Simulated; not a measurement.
# Bands by layer and vacuum level of bilayer T-CdBr2, part 2 of 4

How far below the vacuum do the levels of bilayer T-CdBr2 lie, and where along the normal do they sit? Spin–orbit coupling is left out of the bands unless a step names it.

DFT, LDA, plane-wave PAW, default files, scalar-relativistic.

So far, gap on the k-mesh (eV): step 2 (the crystal that the slab is cut from) 2.53.

## 3. Relaxing the atoms

System of this step: CdBr2. The cell holds 6 atoms: 4 Br and 2 Cd. Cell: a = 3.985 Å, b = 3.985 Å, c = 24.421 Å, α = 90.0°, β = 90.0°, γ = 120.0°. It derives from CdBr2. How the cell was made: sheets cut from a layered crystal; 2 sheets. Regions: L1, 1 atom (1 Br); L2, 1 atom (1 Cd); L3, 1 atom (1 Br); rest, 3 atoms (2 Br and 1 Cd). Vacuum lies along c.

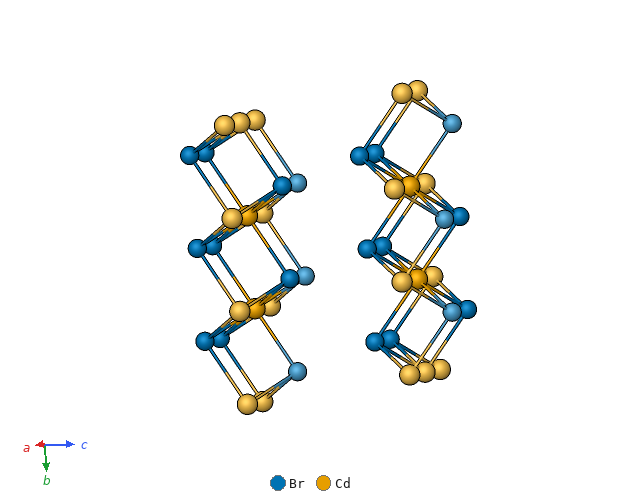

The cell of this step (bromine blue, cadmium orange). 1×2×1 cells are drawn. Some periodic images of atoms are drawn too.

The cut or typed positions aren't at rest, and spectra shift with geometry, so the relaxation comes first. A dispersion term is on, which sets the spacing of the sheets. Its parameters are those fitted for PBE, a rough choice beside LDA, which binds strongly by itself.

input.yaml reads:

```yaml
crystal:
  lattice:
    - [3.985, 0.0, 0.0]
    - [-1.9925, 3.451111234, 0.0]
    - [0.0, 0.0, 24.42075]
  atoms:
    - { symbol: Br, position: [0.333333333, 0.666666667, 0.692884125] }
    - { symbol: Cd, position: [0.666666667, 0.333333333, 0.628589417] }
    - { symbol: Br, position: [0.0, 0.0, 0.564294708] }
    - { symbol: Br, position: [0.666666667, 0.333333333, 0.435705292] }
    - { symbol: Cd, position: [0.333333333, 0.666666667, 0.371410583] }
    - { symbol: Br, position: [0.0, 0.0, 0.307115875] }
kpoints:
  mp_grid: { grid: [6, 6, 1] }
scf:
  occupations: { method: fermi_dirac, width: 0.02 }
  n_extra_bands: 8
hamiltonian:
  xc: lda
  pseudopotentials: { kind: paw }
  dispersion: d3bj
output:
  forces: true
  write_potential: true
  volumetric_format: []
relax:
  f_tol: 0.03
  max_steps: 45
  cell: { fix: [c, alpha, beta] }
```

Launch:

```bash
> dft run input.yaml --threads 4 --pin off --max-ram 12288MiB --backend cpu --events-out ev --progress --plain --runs-dir out
```

Numbers of over 12 decimals in the logs are rounded to 6 here.

The program printed:

```text
Warning: the engine holds no damping parameters fitted to this dispersion correction and functional, so the run takes those fitted to pbe (hamiltonian.dispersion, under Limitations)
[...]
Crystal: 6 atoms, lattice volume = 335.851 Å³
Basis set: ecut = 420 eV, 6609 PW (Γ)
Bands: 42, of which v1, the nominal top of the filled ones, is band 34 counted from 1 (33 counted from 0)
Symmetry: 6 space group operations
[...]
k-points: 7 of 36 (time reversal used)
[...]
SCF iter   1: F=—  HF=-27017.423387 eV  |F-HF|=—  |Δ(HF+E_count)|=         —  Δρ=4.66e-3  dr2=5.35e-2  ethr=1.77e-3  ⟨swp⟩=14.0  Hψ=1757  notcnv=0  defer=1
[...]
SCF iter   7: F=-27017.410099 eV  HF=-27017.410099 eV  |F-HF|=4.26e-9  |Δ(HF+E_count)|=   5.77e-8  Δρ=3.85e-6  dr2=5.65e-8  ethr=1.47e-10  ⟨swp⟩=8.9  Hψ=2268  notcnv=0
SCF 1 converged in 7 iterations: F = -27017.410099 eV  dr2 = 5.65e-8
[...]
relax step   1: F+E_penalty+E_count = -27017.41009881 eV  Δ(F+E_penalty+E_count) = +0.000e0 eV  max|allowed force component| = 4.450e-1 eV/Å  Δτ_max = 0.0000 Å  P = -1.942 GPa  Ω = 335.851 Å³  fix = [c, alpha, beta]  reactions: c -1.659 GPa  (7 SCF iters, dr2 threshold 1.00e-7 eV, accepted)
Crystal: 6 atoms, lattice volume = 315.286 Å³
Basis set: ecut = 420 eV, 6237 PW (Γ)
[...]
iter 1 solved again at ethr=7.37e-5 eV; its pass at ethr=3.10e-3 eV (dr2=5.01e-2 eV) is discarded
[...]
SCF iter   6: F=-27017.600261 eV  HF=-27017.600261 eV  |F-HF|=1.29e-8  |Δ(HF+E_count)|=   3.63e-7  Δρ=8.81e-6  dr2=1.94e-7  ethr=8.82e-10  ⟨swp⟩=11.0  Hψ=2384  notcnv=0
SCF 2 converged in 6 iterations: F = -27017.600261 eV  dr2 = 1.94e-7
relax step   2: F+E_penalty+E_count = -27017.60026098 eV  Δ(F+E_penalty+E_count) = -1.902e-1 eV  max|allowed force component| = 2.820e-1 eV/Å  Δτ_max = 0.1918 Å  P = +0.305 GPa  Ω = 315.286 Å³  energy of the carried Pulay correction = +1.900e-3 eV  fix = [c, alpha, beta]  reactions: c +0.457 GPa  (6 SCF iters, dr2 threshold 6.00e-7 eV, accepted)
Crystal: 6 atoms, lattice volume = 308.413 Å³
Basis set: ecut = 420 eV, 6009 PW (Γ)
[...]
SCF iter   7: F=-27017.597365 eV  HF=-27017.597365 eV  |F-HF|=5.11e-8  |Δ(HF+E_count)|=   7.83e-8  Δρ=2.82e-6  dr2=7.33e-8  ethr=8.82e-10  ⟨swp⟩=10.9  Hψ=2262  notcnv=0
SCF 3 converged in 7 iterations: F = -27017.597365 eV  dr2 = 7.33e-8
relax step   3: F+E_penalty+E_count = -27017.59736518 eV  Δ(F+E_penalty+E_count) = +2.896e-3 eV  max|allowed force component| = 3.689e-1 eV/Å  Δτ_max = 0.1913 Å  P = -0.035 GPa  Ω = 308.413 Å³  energy of the carried Pulay correction = +2.562e-3 eV  fix = [c, alpha, beta]  (7 SCF iters, dr2 threshold 6.00e-7 eV, rejected (line search))
[...]
relax step   4: F+E_penalty+E_count = -27017.62416157 eV  Δ(F+E_penalty+E_count) = -2.390e-2 eV  max|allowed force component| = 2.985e-2 eV/Å  Δτ_max = 0.0549 Å  P = -0.159 GPa  Ω = 312.773 Å³  energy of the carried Pulay correction = +2.140e-3 eV  fix = [c, alpha, beta]  reactions: c -0.223 GPa  (9 SCF iters, accepted)
[...]
relax step   5: F+E_penalty+E_count = -27017.62684250 eV  Δ(F+E_penalty+E_count) = -2.681e-3 eV  max|allowed force component| = 5.550e-3 eV/Å  Δτ_max = 0.0373 Å  P = -0.024 GPa  Ω = 312.344 Å³  energy of the carried Pulay correction = +2.182e-3 eV  fix = [c, alpha, beta]  reactions: c -0.049 GPa  (6 SCF iters, dr2 threshold 4.04e-8 eV, accepted)
[...]
SCF iter   6: F=-27017.624504 eV  HF=-27017.624504 eV  |F-HF|=2.55e-11  |Δ(HF+E_count)|=  3.64e-12  Δρ=8.37e-8  dr2=1.82e-11  ethr=1.00e-12  ⟨swp⟩=7.0  Hψ=1423  notcnv=0
SCF 6 converged in 6 iterations: F = -27017.624504 eV  dr2 = 1.82e-11
relax step   6: F+E_penalty+E_count = -27017.62450370 eV  Δ(F+E_penalty+E_count) = +2.339e-3 eV  max|allowed force component| = 5.505e-3 eV/Å  Δτ_max = 0.0000 Å  P = -0.023 GPa  Ω = 312.344 Å³  fix = [c, alpha, beta]  reactions: c -0.047 GPa  stress off target by 1.11e-2 GPa on what of the cell is left free  SCF on the basis re-selected at this cell (its energy is not comparable with the rows above)  (6 SCF iters)
basis re-selected at this cell: Δ(F+E_penalty+E_count) = +2.339e-3 eV, ΔP = +0.001 GPa vs the last step (what re-selecting the basis moved, of the pressure what is left beyond the Pulay correction that the steps carried, after the strain that the cell walked since its last selection, with what the two solves' SCF thresholds leave and, on support functions, any second-order correction that the steps lacked; it is no m [...]
WARN: The output density's exchange-correlation potential varies sharply where the density is thin. Do not read a vacuum level from v_tot or v_xc, or from such a field of the output density. On a cell that repeats whose density bears no net charge and no dipole along the vacuum's axis use v_es (v_loc + v_h of the components); under efield.dipole_correction with no amplitude use v_es + v_field, which holds any externa [...]
SCF converged after 6 iterations
Free energy (F): -27017.624504 eV
[...]
Internal energy: -27017.624504 eV  (E = F + TS)
E sigma→0 (E₀):  -27017.624504 eV
Fermi energy:    0.615227 eV
[...]
--- Forces (eV/Å), atoms counted from 1 ---
  atom   1  Br     0.00000000    -0.00000000    -0.00522771
  atom   2  Cd    -0.00000000     0.00000000    -0.00358807
  atom   3  Br    -0.00000000     0.00000000    -0.00293854
  atom   4  Br     0.00000000     0.00000000     0.00301125
  atom   5  Cd     0.00000000     0.00000000     0.00322629
  atom   6  Br     0.00000000    -0.00000000     0.00550305
  max |Σ_I F_I| component: 1.37e-5 eV/Å
--- Stress (GPa, compression-positive) ---
       -0.011092       0.000000       0.000000
        0.000000      -0.011092       0.000000
        0.000000       0.000000      -0.047097
  P = ⅓ Tr σ = -0.0231 GPa (-0.231 kbar)
--- Band table (eV; the first three rows and the last of 7) ---
  k-point 0: bands = [... 30 lower, -1.0191, -1.0191, -0.8987, -0.8987, 2.1077, 2.9504, 4.2242, 4.2340, ... 4 higher]
  k-point 1: bands = [... 30 lower, -1.6997, -1.2015, -1.1108, -0.9375, 3.0471, 3.3835, 5.1034, 5.1700, ... 4 higher]
  k-point 2: bands = [... 30 lower, -1.7220, -1.2519, -1.1957, -1.0057, 2.9882, 3.2928, 4.8768, 5.2132, ... 4 higher]
  k-point 6: bands = [... 30 lower, -1.9027, -1.6048, -1.5823, -1.2732, 3.4358, 3.4919, 5.9685, 6.2086, ... 4 higher]
--- Relaxed structure (5 steps of the walk, 4 accepted, 1 SCFs on fresh bases) ---
  F+E_penalty+E_count = -27017.62450370 eV   max|allowed force component| = 5.505e-3 eV/Å   (the final SCF, on the basis selected at the relaxed cell)
  cell:  # Å, volume = 312.3438 Å³
    - [3.843011, -1.050929598791801e-17, 0]
    - [-1.921506, 3.328145, 0]
    - [0, 0, 24.42075]
  atoms:
    - { symbol: Br, position: [0.333333, 0.666667, 0.685023] }
    - { symbol: Cd, position: [0.666667, 0.333333, 0.620877] }
    - { symbol: Br, position: [0, 0, 0.556924] }
    - { symbol: Br, position: [0.666667, 0.333333, 0.443039] }
    - { symbol: Cd, position: [0.333333, 0.666667, 0.379150] }
    - { symbol: Br, position: [0, 0, 0.314987] }
```

Run time: 12 s. Hardware: 4 threads of Arm Neoverse V1, shared host; peak memory 0.55 GiB.

Relaxation path:

| step | energy less that of the first step (eV) | largest force component (eV/Å) | pressure (GPa) | volume (Å³) |
| --- | --- | --- | --- | --- |
| 1 | 0.0000 | 0.4450 | -1.94 | 335.85 |
| 2 | -0.1902 | 0.2820 | 0.31 | 315.29 |
| 3 | -0.1873 | 0.3689 | -0.04 | 308.41 |
| 4 | -0.2141 | 0.0299 | -0.16 | 312.77 |
| 5 | -0.2167 | 0.0056 | -0.02 | 312.34 |
| 6* | -0.2144 | 0.0055 | -0.02 | 312.34 |

Relaxation steps marked * repeat the geometry before them on a plane-wave basis chosen anew for their cell, so energy and pressure can jump there. Relaxation step 3 was tried and not accepted.

The run keeps the 6 symmetry operations that it works with, so distortions that break them were not tested.

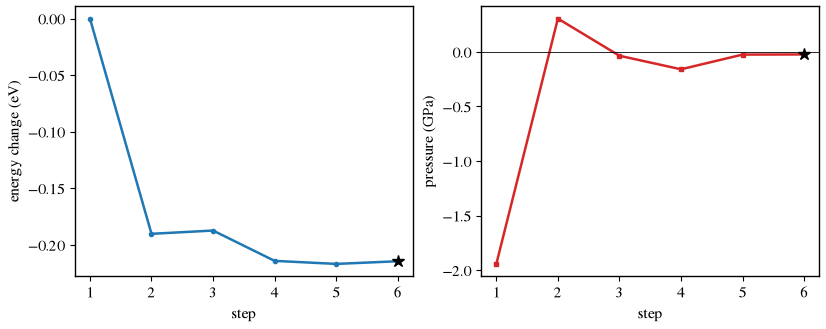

Energy and pressure along the relaxation. Stars mark steps on a basis chosen anew.

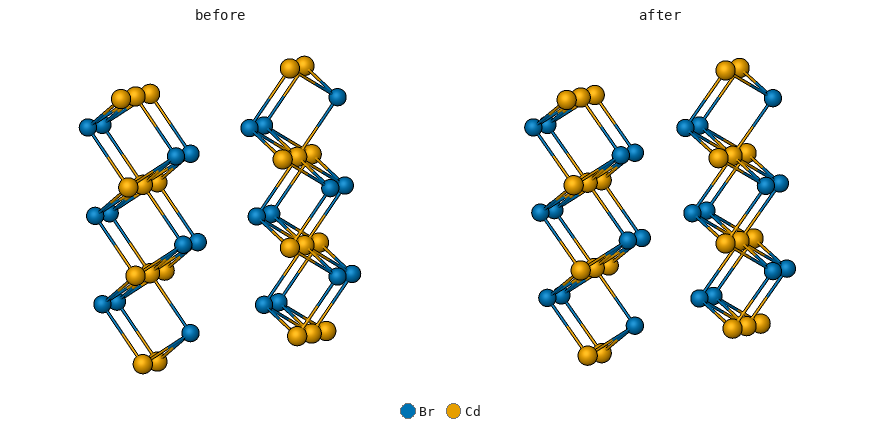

Before and after, at one scale.

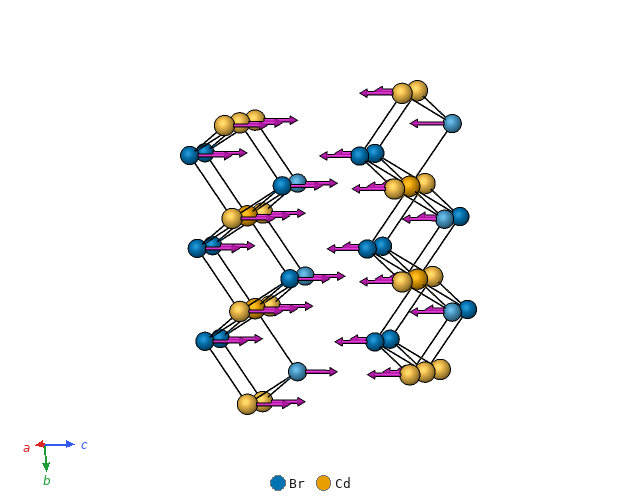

Displacements in the relaxation, exaggerated, measured against the changing cell; the longest in the cell stands for 0.19 Å. 1×2×1 cells are drawn. Some periodic images of atoms are drawn too.

| cell as run | before | after | change |
| --- | --- | --- | --- |
| a (Å) | 3.985 | 3.843 | -3.6 % |
| b (Å) | 3.985 | 3.843 | -3.6 % |

The atoms that moved most (Å, along periodic axes as changes of fractional coordinates times the final cell, across vacuum about the mean position):

| atom | dx | dy | dz | length |
| --- | --- | --- | --- | --- |
| Br6 | 0.000 | 0.000 | 0.192 | 0.192 |
| Br1 | 0.000 | 0.000 | -0.192 | 0.192 |
| Cd5 | 0.000 | 0.000 | 0.189 | 0.189 |
| Cd2 | 0.000 | 0.000 | -0.188 | 0.188 |
| Br3 | 0.000 | 0.000 | -0.180 | 0.180 |
| Br4 | 0.000 | 0.000 | 0.179 | 0.179 |

Final coordinates:

```cif
data_structure
_symmetry_space_group_name_H-M 'P 1'
_symmetry_Int_Tables_number 1
_cell_length_a 3.8430
_cell_length_b 3.8430
_cell_length_c 24.4208
_cell_angle_alpha 90.000
_cell_angle_beta 90.000
_cell_angle_gamma 120.000
_cell_volume 312.34
loop_
_atom_site_label
_atom_site_type_symbol
_atom_site_fract_x
_atom_site_fract_y
_atom_site_fract_z
_atom_site_occupancy
Br1 Br 0.33333 0.66667 0.68502 1
Cd2 Cd 0.66667 0.33333 0.62088 1
Br3 Br 0.00000 0.00000 0.55692 1
Br4 Br 0.66667 0.33333 0.44304 1
Cd5 Cd 0.33333 0.66667 0.37915 1
Br6 Br 0.00000 0.00000 0.31499 1
```

This step gave:

```yaml
free_energy: -27017.6245 eV
fermi_energy: 0.6152 eV
symmetry_operations: 6
pressure: -0.02309 GPa
gap_on_the_k_mesh: 3.006 eV
ionisation_potential_upper_face: 7.121 eV
upper_vacuum_level_less_the_lowest_empty_level_kohn_sham_affinity: 4.114 eV
ionisation_potential_lower_face: 7.121 eV
```

The relaxation ends with a largest force component of 0.0055 eV/Å.

(Part 2 of 4 ends here.)

[Logs are printed without paths, hosts, clocks, repeated set-up lines and the standing remarks that a program may print on its own settings, such as how far it seeks lower states.]

[Hosts, paths, dates, database ids (printed as entryN), source tags and the programs' standing remarks are cut or masked in the printed files.]

[Maps of the electrostatic potential energy from the program leave out the sawtooth potential of an applied field or a dipole correction, so their vacuum need not be flat; work functions include it.]
